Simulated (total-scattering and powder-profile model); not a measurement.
# Lines and peaks in the powder pattern of Ca₃Co₂O₆

Ca₃Co₂O₆ in the trigonal space group R3̄c, a = 9.043 Å and c = 10.409 Å (computed by DFT). The scan is simulated, not measured: kinematic lines for neutrons of 1.909 Å (nuclear scattering alone), an instrument's peak width, crystallites of 25 nm, a background and counting noise; each point is the mean of two steps.

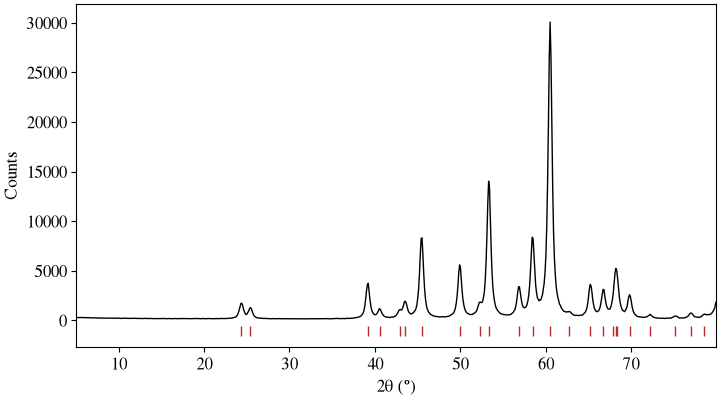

The ticks mark the lines that reach 0.4 % of the strongest. Of the 16 that reach 3 % of the strongest, 14 form maxima of their own and two merge with neighbours. The highest peak, at 60.52°, is (223) with d = 1.894 Å.
